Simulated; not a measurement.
# Run report: BPO4, geometry relaxation (part 1 of 2)

- system: BPO4 (I-4, 6 atoms in the cell)
- method: DFT r2SCAN, scalar-relativistic, plane waves, PAW, no spin polarisation

The structure derives from an entry of the Crystallography Open Database. It belongs to a series of runs on one base structure; here: the database's cell, atoms relaxed. Figures and captions count atoms from 1; the log counts them from 0 in places.

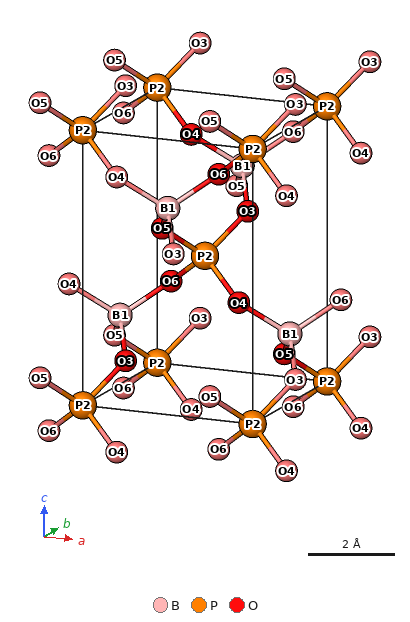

Fig. 1: The structure as given in the input (ball-and-stick view of the cell 2 times as large as that of the calculation, set on its symmetry axes, seen slightly off an axis; neighbours outside the cell are drawn fainter; atoms are numbered from 1 in the order of the input). An atom can appear more than once, as a periodic image. Near neighbours in the periodic cell (some may lie outside the picture): B has 4 O at 1.44 Å; P has 4 O at 1.54 Å; O has 1 B at 1.44 Å and 1 P at 1.54 Å.

Input file:
```yaml
crystal:
  lattice:
    - [-2.166, 2.166, 3.32]
    - [2.166, -2.166, 3.32]
    - [2.166, 2.166, -3.32]
  atoms:
    - { symbol: B, position: [0.75, 0.25, 0.5] }
    - { symbol: P, position: [0.0, 0.0, 0.0] }
    - { symbol: O, position: [0.391, 0.269, 0.398] }
    - { symbol: O, position: [0.731, 0.129, 0.122] }
    - { symbol: O, position: [0.871, 0.993, 0.602] }
    - { symbol: O, position: [0.007, 0.609, 0.878] }
basis:
  ecutwfc: 500
kpoints:
  mp_grid: { grid: [8, 8, 8] }
hamiltonian:
  xc: r2scan
scf:
  occupations: { method: gaussian, width: 0.02 }
output:
  forces: true
  stress: true
  eigenvalues: true
  write_density: true
  write_potential: true
  elf: true
  volumetric_format: npy
relax:
  adjacent_minimum: "off"
  f_tol: 0.01
  max_steps: 40
```

Run on 1 thread of Intel Xeon (Sapphire Rapids), 16 GiB of memory available, shared host.

Run as:
```bash
dft run input.yaml --threads 1 --pin off --max-ram 2560MiB --backend cpu --events-out ev --progress --plain --runs-dir out
```

The program's output:
```
Warning: output.stress: scf.convergence.dr2_threshold = 1e-7 eV (the SCF's general default) is looser than the 6e-10 eV advised for a printed stress (1e-10 eV for each atom of the cell: 6). What an SCF threshold leaves in a stress goes as its square root, and in the free energy as the threshold itself, and one threshold admits the most on a small cell: of the crystals measured, under no hybrid functional and no lock of the moments, on runs that ended without the residual-converged pass, on stresses that held no estimate of that error, the worst erred by over 100 MPa in a component at 1e-7 eV an atom and by under 5 at 1e-10. Every solve of this run answers to scf.convergence.dr2_threshold, and the tensor of one is reported: a single SCF on the reported geometry and on this run's grids (its basis.xc_grid and basis.ecutrho_ratio typed), with scf.convergence.dr2_threshold at 6e-10 eV or tighter, prints it and tightens no other solve. Else set scf.convergence.dr2_threshold to 6e-10 eV or tighter. The threshold is an SCF's pass mark: one that does not reach it within its budget of iterations ends unconverged, or closes short of it on a stop that the run arms, and scf.convergence.dr2_threshold's page says what that costs each kind of run
Engine: dft, x86_64-unknown-linux-gnu
Pseudopotentials: kind: paw
Pseudopotential: B, paw, valence charge 3, recommended cutoff 500 eV (meta_gga), B.paw
Pseudopotential: P, paw, valence charge 5, recommended cutoff 500 eV (meta_gga), P.paw
Pseudopotential: O, paw, valence charge 6, recommended cutoff 500 eV (meta_gga), O.paw
Functional definition: r2SCAN
  parameter k0 = 0.174
  parameter k1 = 0.065
  parameter a1 = 4.9479
  exchange = r2scan_x(k0 = k0, k1 = k1, a1 = a1)
  correlation = r2scan_c
Crystal: 6 atoms, lattice volume = 62.304 Å³
Basis set: ecut = 500 eV, 1565 PW (Γ), exchange–correlation on 144×144×144 points (64 copies of the dense FFT grid, shifted against one another)
Bands: 22, of which v1, the nominal top of the filled ones, is band 16 counted from 1 (15 counted from 0)
Symmetry: 4 space group operations
Space group: I-4 (ITA 82), of the structure as read, at distance tolerance 4.0e-5 Å
k-points: 78 of 512 (time reversal used)
Non-local potential: B, projectors of the file, l = 0: 2, l = 1: 2, l = 2: 1
Non-local potential: P, projectors of the file, l = 0: 2, l = 1: 2, l = 2: 2
Non-local potential: O, projectors of the file, l = 0: 2, l = 1: 2, l = 2: 1
PAW form: soft (Blöchl's): semilocal exchange-correlation on the pseudo side does not see the compensation charge
PAW frozen core: B, regenerated for the run's functional (the file was generated under x = pbe(κ = 0.804, μ = 0.2195149727645171), c = pbe(β = 0.06672455060314922))
PAW frozen core: P, regenerated for the run's functional (the file was generated under x = pbe(κ = 0.804, μ = 0.2195149727645171), c = pbe(β = 0.06672455060314922))
PAW frozen core: O, regenerated for the run's functional (the file was generated under x = pbe(κ = 0.804, μ = 0.2195149727645171), c = pbe(β = 0.06672455060314922))
PAW one-centre angular grid: B, 302 points (default); XC on 160 Gauss nodes
PAW one-centre angular grid: P, 302 points (default); XC on 160 Gauss nodes
PAW one-centre angular grid: O, 302 points (default); XC on 160 Gauss nodes
Initial density: superposition of atomic densities (neutral atoms: chi_scale 0, normalization atom), corrected by the library's trained network
Initial wavefunctions: pseudopotential atomic-orbital guess
Functional: x = r2scan, c = r2scan; τ floored in thin density (d = 2e-4 eV/Å³)
SCF iter   1: F=—  HF=-3194.248680 eV  |F-HF|=—  |Δ(HF+E_count)|=         —  Δρ=9.75e-3  dr2=5.48e-2  dr2_τ=7.12e-1  ethr=1.77e-3  ⟨swp⟩=7.7  Hψ=11134  notcnv=0
preconditioner: auto → none  [insulator: Δε(μ)=8.205 eV  Ē_g=19.417 eV  σ=0.020 eV  W_gap=1.00  n_scr=14 (ndim 8)  ℏωp=26.6 eV  f_vac=0.129  D(μ)=0.00/eV (n_scr^D=0)  ε∞_Penn≈2.9]
SCF iter   2: F=—  HF=-3194.451741 eV  |F-HF|=—  |Δ(HF+E_count)|=   2.03e-1  Δρ=5.58e-3  dr2=7.34e-3  dr2_τ=1.78e-3  ethr=1.71e-4  ⟨swp⟩=3.1  Hψ=4264  notcnv=0  defer=135
SCF iter   3: F=—  HF=-3194.452070 eV  |F-HF|=—  |Δ(HF+E_count)|=   3.28e-4  Δρ=2.18e-3  dr2=1.26e-3  dr2_τ=1.64e-4  ethr=2.30e-5  ⟨swp⟩=3.1  Hψ=2910  notcnv=0  defer=135
SCF iter   4: F=—  HF=-3194.452225 eV  |F-HF|=—  |Δ(HF+E_count)|=   1.56e-4  Δρ=3.23e-4  dr2=4.20e-5  dr2_τ=7.44e-6  ethr=3.92e-6  ⟨swp⟩=2.0  Hψ=2830  notcnv=0  defer=135
iter 5 did not close the SCF: its close was put off for the readings that it lacked (scf_convergence_deferred on its scf_iter line)
SCF iter   5: F=-3194.452220 eV  HF=-3194.452219 eV  |F-HF|=7.78e-7  |Δ(HF+E_count)|=   6.34e-6  Δρ=9.71e-5  dr2=1.88e-6  dr2_τ=3.59e-7  ethr=1.31e-7  ⟨swp⟩=2.6  Hψ=3101  notcnv=0  defer=135
SCF iter   6: F=-3194.452220 eV  HF=-3194.452220 eV  |F-HF|=1.14e-8  |Δ(HF+E_count)|=   1.18e-6  Δρ=2.14e-5  dr2=1.72e-7  dr2_τ=1.98e-8  ethr=5.87e-9  ⟨swp⟩=15.9  Hψ=15482  notcnv=0
SCF 1 converged in 6 iterations: F = -3194.452220 eV  dr2 = 1.72e-7
  Residual-converged pass: ⟨swp⟩=1.0  Hψ=2031  notcnv=0  max |occ|·‖R‖ = 7.0e-9 eV (tolerance 1.0e-8 eV)  dr2=1.72e-7  dr2_τ=1.98e-8  dr2_onsite=6.21e-9  max |Δocc| = 0.0e0
  greatest PAW one-centre occupation: 0.873 electrons in one spin orbital (limit 2), on the O atom at site 5 (counted from 0), in its partial waves of l = 0
relax step   1: F+E_penalty+E_count = -3194.45222008 eV  Δ(F+E_penalty+E_count) = +0.000e0 eV  max|allowed force component| = 1.159e0 eV/Å  Δτ_max = 0.0000 Å  (6 SCF iters, dr2 threshold 2.50e-6 eV, accepted)
Initial density: handed on by an earlier stage of this run
Initial wavefunctions: those handed on with the density
iter 1 solved again at ethr=3.79e-5 eV; its pass at ethr=3.10e-3 eV (dr2=1.21e-2 eV) is discarded
SCF iter   1: F=—  HF=-3194.512192 eV  |F-HF|=—  |Δ(HF+E_count)|=         —  Δρ=4.31e-3  dr2=1.28e-2  dr2_τ=3.98e-2  ethr=3.79e-5  ⟨swp⟩=2.9  Hψ=6183  notcnv=0  defer=136
preconditioner: auto → none  [insulator: Δε(μ)=8.262 eV  Ē_g=19.418 eV  σ=0.020 eV  W_gap=1.00  n_scr=14 (ndim 8)  ℏωp=26.6 eV  f_vac=0.128  D(μ)=0.00/eV (n_scr^D=0)  ε∞_Penn≈2.9]
SCF iter   2: F=—  HF=-3194.510295 eV  |F-HF|=—  |Δ(HF+E_count)|=   1.90e-3  Δρ=1.53e-3  dr2=7.12e-4  dr2_τ=1.77e-4  ethr=3.79e-5  ⟨swp⟩=3.5  Hψ=3252  notcnv=0  defer=136
SCF iter   3: F=—  HF=-3194.510228 eV  |F-HF|=—  |Δ(HF+E_count)|=   6.66e-5  Δρ=8.28e-4  dr2=9.26e-5  dr2_τ=2.22e-5  ethr=2.23e-6  ⟨swp⟩=2.1  Hψ=2518  notcnv=0  defer=136
SCF iter   4: F=—  HF=-3194.510285 eV  |F-HF|=—  |Δ(HF+E_count)|=   5.71e-5  Δρ=2.69e-4  dr2=1.94e-5  dr2_τ=3.59e-6  ethr=2.62e-7  ⟨swp⟩=20.2  Hψ=18663  notcnv=0
SCF iter   5: F=-3194.510286 eV  HF=-3194.510286 eV  |F-HF|=3.41e-7  |Δ(HF+E_count)|=   5.67e-7  Δρ=5.39e-5  dr2=4.44e-7  dr2_τ=8.50e-8  ethr=6.06e-8  ⟨swp⟩=13.6  Hψ=16912  notcnv=0
SCF 2 converged in 5 iterations: F = -3194.510286 eV  dr2 = 4.44e-7
  greatest PAW one-centre occupation: 0.873 electrons in one spin orbital (limit 2), on the O atom at site 4 (counted from 0), in its partial waves of l = 0
relax step   2: F+E_penalty+E_count = -3194.51028605 eV  Δ(F+E_penalty+E_count) = -5.807e-2 eV  max|allowed force component| = 5.870e-1 eV/Å  Δτ_max = 0.0135 Å  (5 SCF iters, dr2 threshold 8.40e-5 eV, accepted)
SCF iter   1: F=—  HF=-3194.530073 eV  |F-HF|=—  |Δ(HF+E_count)|=         —  Δρ=3.91e-3  dr2=9.91e-3  dr2_τ=3.77e-2  ethr=3.99e-4  ⟨swp⟩=4.8  Hψ=4986  notcnv=0  defer=140
preconditioner: auto → none  [insulator: Δε(μ)=8.321 eV  Ē_g=19.473 eV  σ=0.020 eV  W_gap=1.00  n_scr=14 (ndim 8)  ℏωp=26.6 eV  f_vac=0.127  D(μ)=0.00/eV (n_scr^D=0)  ε∞_Penn≈2.9]
SCF iter   2: F=—  HF=-3194.529322 eV  |F-HF|=—  |Δ(HF+E_count)|=   7.50e-4  Δρ=1.46e-3  dr2=5.96e-4  dr2_τ=1.33e-4  ethr=3.10e-5  ⟨swp⟩=3.7  Hψ=3870  notcnv=0  defer=140
SCF iter   3: F=—  HF=-3194.529267 eV  |F-HF|=—  |Δ(HF+E_count)|=   5.58e-5  Δρ=7.63e-4  dr2=7.88e-5  dr2_τ=1.85e-5  ethr=1.86e-6  ⟨swp⟩=2.4  Hψ=2700  notcnv=0  defer=140
SCF iter   4: F=—  HF=-3194.529312 eV  |F-HF|=—  |Δ(HF+E_count)|=   4.56e-5  Δρ=2.50e-4  dr2=1.47e-5  dr2_τ=2.44e-6  ethr=6.73e-8  ⟨swp⟩=20.1  Hψ=18818  notcnv=0
SCF iter   5: F=-3194.529314 eV  HF=-3194.529314 eV  |F-HF|=4.43e-7  |Δ(HF+E_count)|=   1.61e-6  Δρ=5.57e-5  dr2=3.95e-7  dr2_τ=1.03e-7  ethr=4.59e-8  ⟨swp⟩=13.5  Hψ=16685  notcnv=0
SCF 3 converged in 5 iterations: F = -3194.529314 eV  dr2 = 3.95e-7
relax step   3: F+E_penalty+E_count = -3194.52931417 eV  Δ(F+E_penalty+E_count) = -1.903e-2 eV  max|allowed force component| = 8.675e-2 eV/Å  Δτ_max = 0.0134 Å  (5 SCF iters, dr2 threshold 2.15e-5 eV, accepted)
SCF iter   1: F=—  HF=-3194.529467 eV  |F-HF|=—  |Δ(HF+E_count)|=         —  Δρ=2.96e-3  dr2=3.15e-3  dr2_τ=3.08e-2  ethr=2.85e-4  ⟨swp⟩=3.8  Hψ=4702  notcnv=0  defer=142
preconditioner: auto → none  [insulator: Δε(μ)=8.276 eV  Ē_g=19.408 eV  σ=0.020 eV  W_gap=1.00  n_scr=14 (ndim 8)  ℏωp=26.6 eV  f_vac=0.125  D(μ)=0.00/eV (n_scr^D=0)  ε∞_Penn≈2.9]
SCF iter   2: F=—  HF=-3194.529728 eV  |F-HF|=—  |Δ(HF+E_count)|=   2.61e-4  Δρ=1.20e-3  dr2=3.53e-4  dr2_τ=4.51e-5  ethr=9.83e-6  ⟨swp⟩=3.2  Hψ=3942  notcnv=0  defer=141
SCF iter   3: F=—  HF=-3194.529693 eV  |F-HF|=—  |Δ(HF+E_count)|=   3.49e-5  Δρ=3.45e-4  dr2=2.00e-5  dr2_τ=6.81e-6  ethr=1.10e-6  ⟨swp⟩=2.0  Hψ=2562  notcnv=0  defer=141
SCF iter   4: F=—  HF=-3194.529696 eV  |F-HF|=—  |Δ(HF+E_count)|=   3.21e-6  Δρ=1.37e-4  dr2=2.33e-6  dr2_τ=5.68e-7  ethr=6.26e-8  ⟨swp⟩=2.0  Hψ=2524  notcnv=0  defer=141
SCF iter   5: F=—  HF=-3194.529698 eV  |F-HF|=—  |Δ(HF+E_count)|=   1.77e-6  Δρ=3.57e-5  dr2=4.89e-7  dr2_τ=5.19e-8  ethr=1.47e-9  ⟨swp⟩=18.9  Hψ=15553  notcnv=0
SCF iter   6: F=-3194.529698 eV  HF=-3194.529698 eV  |F-HF|=3.96e-11  |Δ(HF+E_count)|=   2.84e-8  Δρ=7.76e-6  dr2=1.83e-8  dr2_τ=2.03e-9  ethr=1.47e-9  ⟨swp⟩=10.9  Hψ=12307  notcnv=0
SCF 4 converged in 6 iterations: F = -3194.529698 eV  dr2 = 1.83e-8
  greatest PAW one-centre occupation: 0.872 electrons in one spin orbital (limit 2), on the O atom at site 3 (counted from 0), in its partial waves of l = 0
relax step   4: F+E_penalty+E_count = -3194.52969758 eV  Δ(F+E_penalty+E_count) = -3.834e-4 eV  max|allowed force component| = 1.052e-1 eV/Å  Δτ_max = 0.0129 Å  (6 SCF iters, dr2 threshold 4.70e-7 eV, accepted)
SCF iter   1: F=—  HF=-3194.530832 eV  |F-HF|=—  |Δ(HF+E_count)|=         —  Δρ=1.64e-3  dr2=9.80e-4  dr2_τ=7.65e-3  ethr=2.40e-5  ⟨swp⟩=3.5  Hψ=4914  notcnv=0  defer=141
preconditioner: auto → none  [insulator: Δε(μ)=8.314 eV  Ē_g=19.455 eV  σ=0.020 eV  W_gap=1.00  n_scr=14 (ndim 8)  ℏωp=26.6 eV  f_vac=0.126  D(μ)=0.00/eV (n_scr^D=0)  ε∞_Penn≈2.9]
SCF iter   2: F=—  HF=-3194.531238 eV  |F-HF|=—  |Δ(HF+E_count)|=   4.06e-4  Δρ=6.11e-4  dr2=9.49e-5  dr2_τ=1.51e-5  ethr=3.06e-6  ⟨swp⟩=3.0  Hψ=3912  notcnv=0  defer=141
SCF iter   3: F=—  HF=-3194.531227 eV  |F-HF|=—  |Δ(HF+E_count)|=   1.10e-5  Δρ=2.07e-4  dr2=6.50e-6  dr2_τ=2.31e-6  ethr=2.96e-7  ⟨swp⟩=2.0  Hψ=2528  notcnv=0  defer=141
SCF iter   4: F=—  HF=-3194.531229 eV  |F-HF|=—  |Δ(HF+E_count)|=   1.74e-6  Δρ=7.53e-5  dr2=7.41e-7  dr2_τ=1.82e-7  ethr=2.16e-9  ⟨swp⟩=17.2  Hψ=16317  notcnv=0
SCF iter   5: F=-3194.531229 eV  HF=-3194.531229 eV  |F-HF|=1.14e-7  |Δ(HF+E_count)|=   5.43e-7  Δρ=1.86e-5  dr2=1.77e-7  dr2_τ=1.91e-8  ethr=2.16e-9  ⟨swp⟩=11.0  Hψ=13174  notcnv=0
SCF 5 converged in 5 iterations: F = -3194.531229 eV  dr2 = 1.77e-7
relax step   5: F+E_penalty+E_count = -3194.53122909 eV  Δ(F+E_penalty+E_count) = -1.532e-3 eV  max|allowed force component| = 1.488e-2 eV/Å  Δτ_max = 0.0064 Å  (5 SCF iters, dr2 threshold 6.92e-7 eV, accepted)
SCF iter   1: F=—  HF=-3194.531263 eV  |F-HF|=—  |Δ(HF+E_count)|=         —  Δρ=3.33e-4  dr2=4.02e-5  dr2_τ=5.21e-4  ethr=2.15e-6  ⟨swp⟩=2.0  Hψ=4443  notcnv=0  defer=141
preconditioner: auto → none  [insulator: Δε(μ)=8.317 eV  Ē_g=19.460 eV  σ=0.020 eV  W_gap=1.00  n_scr=14 (ndim 8)  ℏωp=26.6 eV  f_vac=0.126  D(μ)=0.00/eV (n_scr^D=0)  ε∞_Penn≈2.9]
SCF iter   2: F=—  HF=-3194.531302 eV  |F-HF|=—  |Δ(HF+E_count)|=   3.98e-5  Δρ=1.51e-4  dr2=5.67e-6  dr2_τ=6.48e-7  ethr=1.25e-7  ⟨swp⟩=2.0  Hψ=3616  notcnv=0  defer=141
SCF iter   3: F=—  HF=-3194.531302 eV  |F-HF|=—  |Δ(HF+E_count)|=   2.69e-7  Δρ=4.99e-5  dr2=7.61e-7  dr2_τ=1.63e-7  ethr=1.77e-8  ⟨swp⟩=2.0  Hψ=2511  notcnv=0  defer=141
SCF iter   4: F=-3194.531302 eV  HF=-3194.531302 eV  |F-HF|=2.22e-8  |Δ(HF+E_count)|=   1.30e-7  Δρ=2.02e-5  dr2=5.42e-8  dr2_τ=9.97e-9  ethr=3.13e-10  ⟨swp⟩=15.4  Hψ=14914  notcnv=0
SCF 6 converged in 4 iterations: F = -3194.531302 eV  dr2 = 5.42e-8
relax step   6: F+E_penalty+E_count = -3194.53130191 eV  Δ(F+E_penalty+E_count) = -7.282e-5 eV  max|allowed force component| = 6.237e-4 eV/Å  Δτ_max = 0.0017 Å  (4 SCF iters, accepted)
iter 1 solved again at ethr=1.69e-10 eV; its pass at ethr=3.10e-3 eV (dr2=5.42e-8 eV) is discarded
SCF iter   1: F=—  HF=-3194.531302 eV  |F-HF|=—  |Δ(HF+E_count)|=         —  Δρ=2.02e-5  dr2=5.42e-8  dr2_τ=9.97e-9  ethr=1.69e-10  ⟨swp⟩=1.0  Hψ=8855  notcnv=0
preconditioner: auto → none  [insulator: Δε(μ)=8.316 eV  Ē_g=19.460 eV  σ=0.020 eV  W_gap=1.00  n_scr=14 (ndim 8)  ℏωp=26.6 eV  f_vac=0.126  D(μ)=0.00/eV (n_scr^D=0)  ε∞_Penn≈2.9]
SCF iter   2: F=-3194.531302 eV  HF=-3194.531302 eV  |F-HF|=8.84e-9  |Δ(HF+E_count)|=   2.07e-8  Δρ=1.00e-5  dr2=1.12e-8  dr2_τ=2.21e-9  ethr=1.69e-10  ⟨swp⟩=8.7  Hψ=10052  notcnv=0
SCF 7 converged in 2 iterations: F = -3194.531302 eV  dr2 = 1.12e-8
```
